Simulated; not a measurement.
# ε₂ of CuGaSe₂: PBEsol, PBE and r²SCAN compared

CuGaSe₂ (space group I4̄2d, No. 122); a = 5.619 Å and c = 11.026 Å. The same cell was run with PBEsol, PBE and r²SCAN on 8 × 8 × 8 k-points with the bands interpolated in between, for independent particles. The plot shows ε₂ for a field across the optic axis.

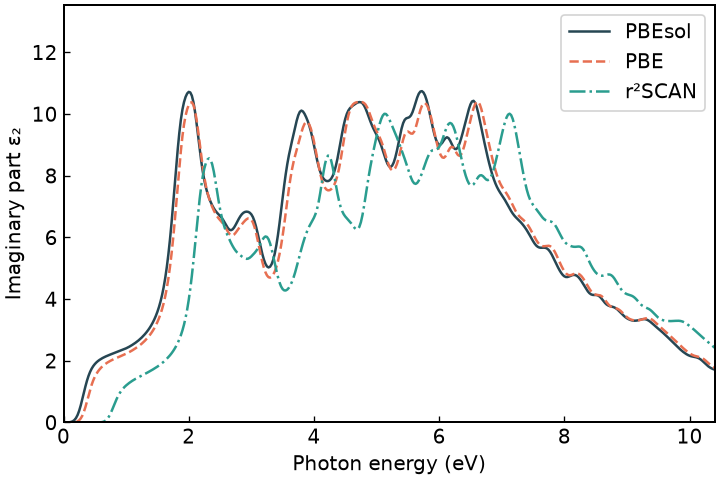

```
functional  smallest vertical gap (eV)  ε∞, field across the optic axis
    PBEsol                        0.16                            12.69
       PBE                        0.23                            11.95
    r²SCAN                        0.63                             9.45
```

r²SCAN opens the widest vertical gap, 0.63 eV, 0.47 eV more than PBEsol, and has the lowest ε∞. The attraction between electron and hole is left out; it would move strength to lower energies. Local fields are left out. All of these functionals as a rule give too small a gap.

Values given without a source come from calculations.

What the underlying runs cost (SCF, optical response and bands, GaCuSe2, 8 atoms, k-mesh 6×6×6, dense mesh 8×8×8), all on 8 threads of Arm Neoverse V2, shared host:

| level | cutoff | wall time |
| --- | --- | --- |
| PBEsol | 420 eV | 3 min |
| r2SCAN | 500 eV | 4.4 min |
| PBE | 420 eV | 2.8 min |
